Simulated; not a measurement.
# Charge state 0 of C_N in AlN (P6_3mc), part 2 of 2

Wanted: the geometry of C_N at charge 0 in AlN (P6_3mc), and the states that it brings. We take a cell of 72 host atoms with 1 N taken out and 1 C put in.

Plane-wave PAW DFT, r2SCAN and PBEsol; relaxation and single points of a defect supercell.

So far: Set-up; Relaxation, r2SCAN.

## Step 3: Single point

Level of this step: plane-wave PAW DFT, r2SCAN; single point of a neutral defect supercell on the structure relaxed with r2SCAN.

The relaxed structure is kept and the sampling changed to a 2×2×2 shifted mesh. This run also reports how far each state near the gap is spread, and the spin density at the nuclei.

The sampling is now a 2×2×2 shifted mesh.

Contents of q0_M1.point/input.yaml:

```yaml
crystal:
  checkpoint: "../q0_M1.relax.run"
  host: checkpoint
basis:
  ecutwfc: 500
  xc_grid: 2
hamiltonian:
  xc: r2scan
kpoints:
  mp_grid: { grid: [2, 2, 2], shift: [0.5, 0.5, 0.5] }
magnetization:
  spin_polarized: true
  initial_magnetization: 1
  spin_locking: { lock_magnetization: hard }
scf:
  occupations: { method: fermi_dirac, width: 0.01 }
  max_iter: 100
output:
  forces: true
  eigenvalues: true
  charged_corrections:
    epsilon: [4.48, 4.48, 4.71]
    static_epsilon: [8.13, 8.13, 9.66]
    defect_position: [0.555556, 0.444444, 0.440398]
  eigenstates: { localisation: true }
  populations: true
  efg: {}
  band_densities: [{ bands: [v1, v1] }, { bands: [c1, c1] }]
  write_density: true
  write_potential: true
  volumetric_format: npy
checkpoint:
  read: "../q0_M1.relax.run"
  write: "../q0_M1.point.run"
  compress: false
  write_wavefunctions: false
  write_every: 100000
```

On the command line:

```
> dft run input.yaml --threads 4 --pin off --max-ram 7536MiB --backend cpu --events-out ev --progress --plain --runs-dir out
```

Numbers of over 12 decimals in the logs are rounded to 6 here.

Output:

```text
[...]
crystal.checkpoint: the structure is that of <dir>, a `relax` run, at its step 6: its result, under r2scan at a charge of 0 e; 72 atoms read, 0 with a starting moment; crystal.structure_sha256 for this input is
[...]
Crystal: 72 atoms, lattice volume = 749.039 Å³
Basis set: ecut = 500 eV, 18913 PW (Γ), exchange–correlation on 144×144×150 points (8 copies of the dense FFT grid, shifted against one another)
Bands: 216, of which v1, the nominal top of the filled ones, is band 144 counted from 1 (143 counted from 0)
Symmetry: 1 space group operations
[...]
k-points: 4 of 8 (time reversal used)
[...]
Stability of the state it starts from, as read at its close in the collinear treatment: not read, because the mixer in use, unlike msr1, does not test its closes by its own steps (another_mixer); its run was given moments
Starting moments: Σ|m| = 1 μB on 72 of 72 sites; this step starts from the density that it was given
[...]
SCF iter   9: F=-33287.182422 eV  HF=-33287.182422 eV  |F-HF|=8.46e-9  |Δ(HF+E_count)|=   1.45e-8  Δρ=1.11e-6 (↑1.11e-6 ↓9.38e-7)  dr2=2.57e-8  dr2_τ=1.32e-10  dr2_m=4.64e-10  M=1.000 μB ∫|m|=1.161 μB  ethr=3.48e-11  ⟨swp⟩=8.6  Hψ=8524  notcnv=0
SCF 1 converged in 9 iterations: F = -33287.182422 eV  dr2 = 2.57e-8
[...]
this state was not tested for a lower state beside it, because the mixer in use, unlike msr1, does not test its closes by its own steps (another_mixer; see scf.mixing.algorithm and scf.lower_state_search)
SCF converged after 9 iterations
Magnetization: 1.0000 μB (144.0000 up, 143.0000 down)
Absolute magnetization: 1.1642 μB (∫|ρ↑−ρ↓|, with the PAW one-centre terms)
[...]
Per-site moments (μB) at R_I (Å): [(-3.745595979094812e-5, 0.776552), (1.0037446002374288e-5, 0.778291), (-0.00198264, 0.769787), [... 69 left out ...]
Free energy (F): -33287.182422 eV
[...]
Internal energy: -33287.182422 eV  (E = F + TS)
E sigma→0 (E₀):  -33287.182422 eV
Fermi energy:    7.801724 (↑ 9.839275, ↓ 7.801724) eV
[...]
--- Forces (eV/Å), atoms counted from 1 ---
  atom   1  Al     0.02993136    -0.01943045    -0.01902045
  atom   2  Al    -0.03645542     0.01779845    -0.01785215
  [... 23 atoms left out ...]
  atom  26  Al    -0.02729764     0.02221245    -0.01335144
  [... 1 atom left out ...]
  atom  28  N     -0.03528530     0.03433972     0.02663561
  [... 3 atoms left out ...]
  atom  32  N     -0.03664692     0.03125522     0.02694111
  atom  33  Al     0.02891973    -0.01205776    -0.04117193
  atom  34  Al    -0.02711556     0.01895435    -0.03438114
  atom  35  C      0.03417117    -0.02477551     0.03213303
  atom  36  N     -0.03336304     0.01494215     0.02582130
  atom  37  Al     0.03037230    -0.02132080    -0.01404186
  [... 20 atoms left out ...]
  atom  58  Al    -0.02968438     0.01495068    -0.01913332
  [... 5 atoms left out ...]
  atom  64  N     -0.04445899     0.01528943     0.02012829
  [... 8 atoms left out ...]
  max |Σ_I F_I| component: 2.45e-2 eV/Å
--- PAW observables at the nuclei: V_zz in 10²¹ V/m², potentials from the cell's mean, atoms counted from 1 ---
  [... 50 lines on atoms farther from the defect left out ...]
  atom  26  Al V_zz =    +1.164562   η = 0.1161   by run symmetry: allowed
            electrostatic potential = -1231.184548 V   contact ρ = 10064.240042 e/Å³   contact ρ_s (e/Å³): all electrons +0.000284, valence -0.010500
  [... 2 lines on atoms farther from the defect left out ...]
  atom  28  N  V_zz =    -0.208870   η = 0.9609   by run symmetry: allowed
[...]
atom  32  N  V_zz =    +0.520766   η = 0.4027   by run symmetry: allowed
[...]
atom  33  Al V_zz =    +2.045293   η = 0.4348   by run symmetry: allowed
[...]
atom  34  Al V_zz =    -1.331918   η = 0.1844   by run symmetry: allowed
[...]
atom  35  C  V_zz =    +5.777781   η = 0.0208   by run symmetry: allowed
[...]
atom  36  N  V_zz =    +0.962205   η = 0.3221   by run symmetry: allowed
[...]
atom  37  Al V_zz =    +0.868065   η = 0.3262   by run symmetry: allowed
[...]
atom  58  Al V_zz =    +1.181948   η = 0.1454   by run symmetry: allowed
[...]
atom  64  N  V_zz =    +0.453083   η = 0.4635   by run symmetry: allowed
[...]
--- Band table (eV; the first three rows and the last of 8) ---
[...]
[... further k-points left out ...]
--- Löwdin populations: 72 sites ---
  site symbol       q [e]    m [muB]
     0     Al      1.8421    -0.0005
     1     Al      1.8397     0.0000
  [... 23 atoms left out ...]
    25     Al      1.8903     0.0023
  [... 1 atom left out ...]
    27      N      6.0790     0.0141
  [... 3 atoms left out ...]
    31      N      6.0613     0.0571
    32     Al      1.8733     0.0381
    33     Al      1.8945    -0.0116
    34      C      5.0521     0.6736
    35      N      6.0545     0.0758
    36     Al      1.8415    -0.0054
  [... 20 atoms left out ...]
    57     Al      1.8913    -0.0000
  [... 5 atoms left out ...]
    63      N      6.0628     0.0536
  [... 8 atoms left out ...]
  spilling = 0.008794 (of n_electrons = 287.000000)
--- Band densities, each state counted as filled ---
  window                                       electrons  max residual (eV)  cut levels
  bands: [v1, v1]                    1.000000 + 1.000000             2.3e-4           0
  bands: [c1, c1]                    1.000000 + 1.000000             1.1e-4           0
```

Wall time 3 min (4 threads of Arm Neoverse V1, shared host); peak memory 4.6 GiB.

Under r2SCAN at a 2×2×2 shifted mesh the largest force component on this structure is 0.05 eV/Å.

From eigenstates.tsv, first k-point; energies on the run's zero. The participation number counts the atoms that a state is spread over, of 72; bands count from 0.

```csv
spin,band,energy (eV),occupation,participation,largest share on,share
down,137,6.433,1.00,37.8,N39,0.08
down,138,6.461,1.00,43.4,N56,0.04
down,139,6.542,1.00,37.6,N12,0.05
down,140,6.623,1.00,40.1,N55,0.04
down,141,7.073,1.00,5.2,C35,0.42
down,142,7.226,1.00,5.4,C35,0.40
down,143,8.285,0.00,3.9,C35,0.48
down,144,12.856,0.00,67.5,Al17,0.02
down,145,12.879,0.00,69.1,Al30,0.02
down,146,13.084,0.00,67.7,N72,0.02
down,147,13.159,0.00,66.8,Al6,0.03
up,138,6.438,1.00,43.1,N52,0.04
up,139,6.527,1.00,38.8,N48,0.05
up,140,6.596,1.00,37.6,N51,0.05
up,141,6.775,1.00,12.5,C35,0.24
up,142,6.907,1.00,6.3,C35,0.38
up,143,7.068,1.00,6.2,C35,0.37
up,144,12.850,0.00,67.6,Al17,0.02
up,145,12.871,0.00,69.1,Al30,0.02
up,146,13.069,0.00,67.9,N72,0.02
up,147,13.145,0.00,69.3,Al6,0.02
up,148,13.166,0.00,67.5,Al34,0.02
```

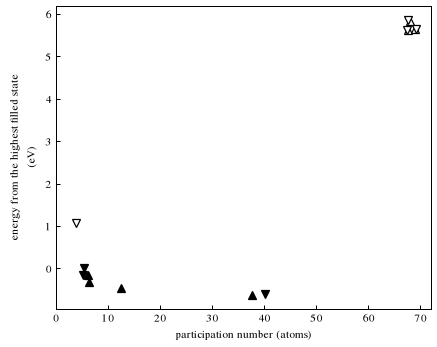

States next to the filling edge at the first k-point: energy against spread. Filled marks are occupied, open marks empty; triangles up and down are the spins.

Under r2SCAN at the first k-point of a 2×2×2 shifted mesh, the highest filled state is spin down, spread over 5 of 72 atoms, and the lowest empty one, 1.06 eV above it, is spin down, spread over 4 of 72 atoms.

Löwdin populations of the atoms near the centre, and their excess over far atoms of the same element, which can also hold differences between inequivalent host sites (the log counts sites from 0):

```csv
atom,distance from the centre (Å),electrons,excess
C35,0.06,5.052,-
Al26,1.94,1.890,0.042
Al58,1.95,1.891,0.043
Al33,1.95,1.873,0.025
Al34,1.97,1.894,0.047
N36,3.03,6.054,-0.027
Al37,3.05,1.841,-0.006
N32,3.06,6.061,-0.020
```

The largest moments in the atoms' spheres: C35 0.38, N36 0.06, N32 0.04, N64 0.04, Al33 0.02, N60 0.01 μB.

Isotropic hyperfine couplings from the contact spin densities (Fermi contact term with core polarisation, no dipolar part), the largest:

```csv
atom,isotope,distance from the centre (Å),contact spin density (e/Å³),A (MHz)
Al33,27Al,1.95,0.274,47.3
C35,13C,0.06,0.257,42.8
Al34,27Al,1.97,-0.109,-18.8
N36,14N,3.03,0.188,9.0
Al38,27Al,4.74,0.0433,7.5
N32,14N,3.06,0.126,6.1
N64,14N,3.07,0.117,5.6
Al58,27Al,1.95,-0.0244,-4.2
Al37,27Al,3.05,0.0229,4.0
Al42,27Al,4.78,0.0118,2.0
```

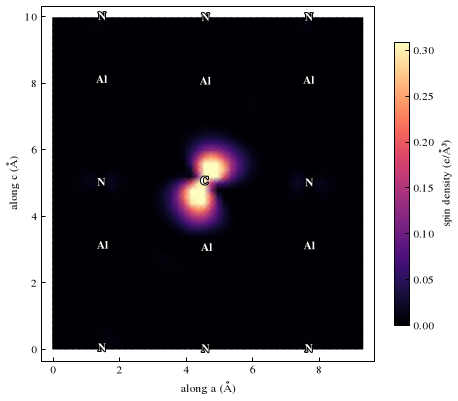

Spin density in the ac plane at fractional y = 0.444, through the centre, with atoms of Al and N and C within 0.45 Å of it.

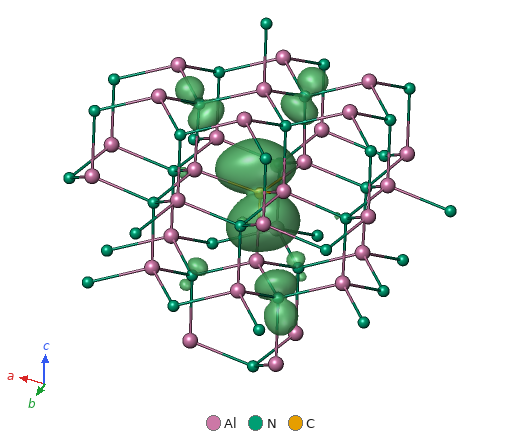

Surface of spin density = 0.018 e/Å³, which holds about 70 % of the integral of its size. Atoms within 5.5 Å of the centre are drawn.

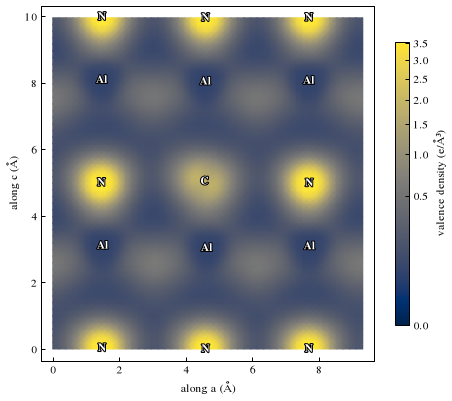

Valence density in the ac plane at fractional y = 0.444, through the centre, with atoms of Al and N and C within 0.45 Å of it. It is the smooth field of the valence electrons, not physical close to the nuclei. The colour scale is stretched toward low values.

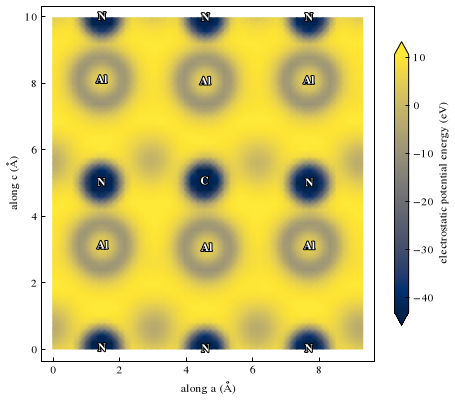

Electrostatic potential energy in the ac plane at fractional y = 0.444, through the centre, with atoms of Al and N and C within 0.45 Å of it. With pseudopotentials it is smooth inside the atoms' cores, unlike the true potential.

## Step 4: Single point, PBEsol

PBEsol on the same structure is run to see how far the result rests on the functional, though not on the errors that semilocal functionals share; the sampling changes too, to one point at (¼, ¼, ¼), so differences hold both changes.

The sampling is now one point at (¼, ¼, ¼).

Contents of q0_M1.pbesol/input.yaml:

```yaml
crystal:
  checkpoint: "../q0_M1.relax.run"
  host: checkpoint
basis:
  ecutwfc: 420
  xc_grid: 2
hamiltonian:
  xc: pbesol
kpoints:
  mp_grid: { grid: [1, 1, 1], shift: [0.25, 0.25, 0.25] }
magnetization:
  spin_polarized: true
  initial_magnetization: 1
  spin_locking: { lock_magnetization: hard }
scf:
  occupations: { method: fermi_dirac, width: 0.01 }
  max_iter: 100
output:
  forces: true
  eigenvalues: true
  charged_corrections:
    epsilon: [4.48, 4.48, 4.71]
    static_epsilon: [8.13, 8.13, 9.66]
    defect_position: [0.555556, 0.444444, 0.440398]
checkpoint:
  write: "../q0_M1.pbesol.run"
  compress: false
  write_wavefunctions: false
  write_every: 100000
```

Output:

```text
[...]
Crystal: 72 atoms, lattice volume = 749.039 Å³
Basis set: ecut = 420 eV, 14685 PW (Γ), exchange–correlation on 128×128×144 points (8 copies of the dense FFT grid, shifted against one another)
Bands: 216, of which v1, the nominal top of the filled ones, is band 144 counted from 1 (143 counted from 0)
Symmetry: 1 space group operations
[...]
k-points: 1
[...]
Starting moments: Σ|m| = 1 μB on 1 of 72 sites
[...]
SCF iter   1: F=—  HF=-32527.445728 eV  |F-HF|=—  |Δ(HF+E_count)|=         —  Δρ=6.53e-2 (↑6.52e-2 ↓6.53e-2)  dr2=1.62e2  dr2_m=1.72e-1  M=1.000 μB ∫|m|=1.111 μB  β_m=0.30  ethr=3.10e-3  ⟨swp⟩=6.0  Hψ=1671  notcnv=0  defer=87
[...]
E sigma→0 (E₀):  -32478.681748 eV
Fermi energy:    7.630318 (↑ 9.726333, ↓ 7.630318) eV
[...]
--- Forces (eV/Å), atoms counted from 1 ---
  atom   1  Al     0.01534428     0.01660305     0.02103348
  atom   2  Al     0.02543752     0.01041945    -0.02002293
  [... 23 atoms left out ...]
  atom  26  Al     0.03762099     0.14950771    -0.03959332
  [... 1 atom left out ...]
  atom  28  N     -0.00213914    -0.04671229    -0.02598769
  [... 3 atoms left out ...]
  atom  32  N      0.00078214    -0.02288750     0.06148854
  atom  33  Al    -0.02388034     0.02025594     0.17135244
  atom  34  Al     0.09827689    -0.06087849    -0.09945695
  atom  35  C      0.01271287    -0.01398107    -0.01811534
  atom  36  N     -0.03101815     0.02138473    -0.03640841
  atom  37  Al    -0.00537887     0.00751654    -0.07962906
  [... 20 atoms left out ...]
  atom  58  Al    -0.10331667    -0.10670066    -0.04303852
  [... 5 atoms left out ...]
  atom  64  N      0.01733647     0.00971107     0.06509149
  [... 8 atoms left out ...]
  max |Σ_I F_I| component: 6.66e-5 eV/Å
--- Band table (eV) ---
[...]
[key lines of the parts left out:]
SCF converged after 12 iterations
Magnetization: 1.0000 μB (144.0000 up, 143.0000 down)
Free energy (F): -32478.681748 eV
```

Elapsed: 31 s, on 4 threads; peak memory 1.9 GiB.

Under PBEsol at one point at (¼, ¼, ¼) the largest force component on this structure is 0.17 eV/Å, so it isn't at rest in these settings. Filled and empty levels lie 0.43 eV apart, against 1.06 eV under r2SCAN at the same k-points.

The largest moments in the atoms' spheres: C35 0.34, N36 0.06, N32 0.05, N64 0.04, Al33 0.01, N60 0.01 μB.

From the caveats of place-levels on the r2SCAN run of this state at a 2×2×2 shifted mesh, each cut to its opening words:

- charge 0 (1 μB): flagged: stability check not made

## Step 5: Outcome

```json
{
  "charge": "0",
  "total moment": "1.00 μB, locked in the input",
  "energy gained in the first finished relaxation of this state as set up": "2.11 eV, from the randomly displaced start",
  "largest displacement from the ideal sites (r2SCAN)": "0.09 Å",
  "neighbours of C35 (r2SCAN)": "Al 1.92, Al 1.94, Al 1.94, Al 2.00, Al 3.00, N 3.03, N 3.04, N 3.06, N 3.07 Å",
  "move of C35 off its site": "0.06 Å",
  "highest filled state at the first k-point": "spin down, spread over 5 of 72 atoms",
  "lowest empty state at the first k-point": "1.06 eV above it, spin down, spread over 4 of 72 atoms",
  "largest moment in an atom's sphere": "0.34 μB on C35",
  "largest contact hyperfine coupling": "47 MHz (27Al, Al33)"
}
```

At charge 0 the cell relaxes by 2.11 eV from its start (a figure that depends in part on that start) in its first finished relaxation; after the last one (r2SCAN) atoms stand up to 0.09 Å from the ideal sites; at the first k-point the highest filled state is spread over 5 of 72 atoms and the lowest empty one lies 1.06 eV above it. place-levels (r2SCAN) holds charge 0 at 1 μB, and puts (+1/0) at 0.21 eV and (0/−1) at 1.22 eV above the valence top, with a gap of 4.88 eV. The energy fell by 2.107 eV from the randomly displaced start; against the sites as typed, Al34 ends farthest off, by 0.09 Å, once the mean shift is taken out. Keep in mind: r2SCAN makes the gap too small and tends to spread out bound carriers.

[Logs are printed without paths, hosts, clocks, repeated set-up lines and the standing remarks that a program may print on its own settings, such as how far it seeks lower states.]

[Hosts, paths, dates, database ids (printed as entryN), source tags and the programs' standing remarks are cut or masked in the printed files.]

[A defect's name tells the site on which it was built; relaxed atoms can leave that site.]

[For some hosts the program warned that the k-mesh of the response run may be too coarse for force constants and the static dielectric constant; such warnings are not shown here.]
